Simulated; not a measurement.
The calculation's input:

```
crystal:
  lattice:
    - [3.1712074731, 0.0, 0.0]
    - [0.0, 6.3957162664, 0.0]
    - [0.0, 0.0, 3.1711638806]
  atoms:
    - { symbol: In, position: [0.0, 0.0, 0.1241832772] }
    - { symbol: Sb, position: [0.0, 0.5, 0.1096399625] }
basis:
  ecutwfc: 420
kpoints:
  mp_grid: { grid: [14, 8, 14] }
hamiltonian:
  xc: pbe
  pseudopotentials: { kind: paw, paw: { folder: soft_1 } }
scf:
  occupations: { method: gaussian, width: 0.15 }
output:
  forces: true
  stress: true
  eigenvalues: true
  write_density: true
  write_potential: true
  elf: true
  volumetric_format: npy
```

Launched as:

```sh
dft run input.yaml --threads 2 --pin off --max-ram 4096MiB --backend cpu --events-out ev --progress --plain --runs-dir out
```

Below, planes, directions and counts refer to the conventional cell (a = 3.17 Å, b = 6.40 Å, c = 3.17 Å, α = 90.00°, β = 90.00°, γ = 90.00°).

Space group Pmm2; a point of a scan over the structure, not its minimum; a structure from a database of computed crystals, not necessarily the ambient phase; changed on purpose from its base cell (shift of Sb2 along [0 0 1], its symmetry partners moved alike: -0.050 A in the relaxed cell; volume per atom at fixed shape 32.1590); computed pressure about −3 GPa in this cell; PAW files of the earlier set (soft_1).

Computed with DFT PBE, scalar-relativistic, plane waves, PAW.

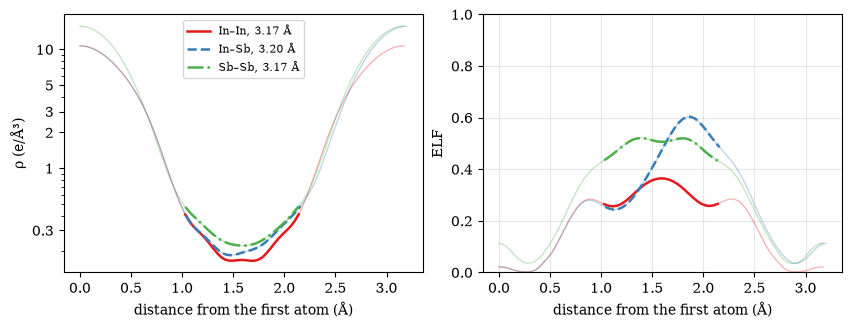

InSb. Valence charge density (pseudo) and ELF along straight lines between neighbouring atoms. Thin, pale parts lie inside the atomic spheres.

In a PAW calculation such maps are meaningful between the atoms, not at the nuclei.

**Compare the contacts.**

In–In (3.17 Å): ρ at the midpoint is about 0.17 e/Å³; the ELF is about 0.35 at the midpoint (no localised pair shows between them).
In–Sb (3.20 Å): the density is about 0.2 e/Å³ at the midpoint; the ELF peaks at about 0.60 between the atoms.
Sb–Sb (3.17 Å): ρ at the midpoint is about 0.22 e/Å³; the ELF is about 0.50 at the midpoint.

Run time: the PBE single point behind this (2 atoms in its input) needed 28 s of wall time on 2 threads of Arm Neoverse V1, with a peak memory of 0.61 GiB. The host was shared with other jobs. The program was a development build.
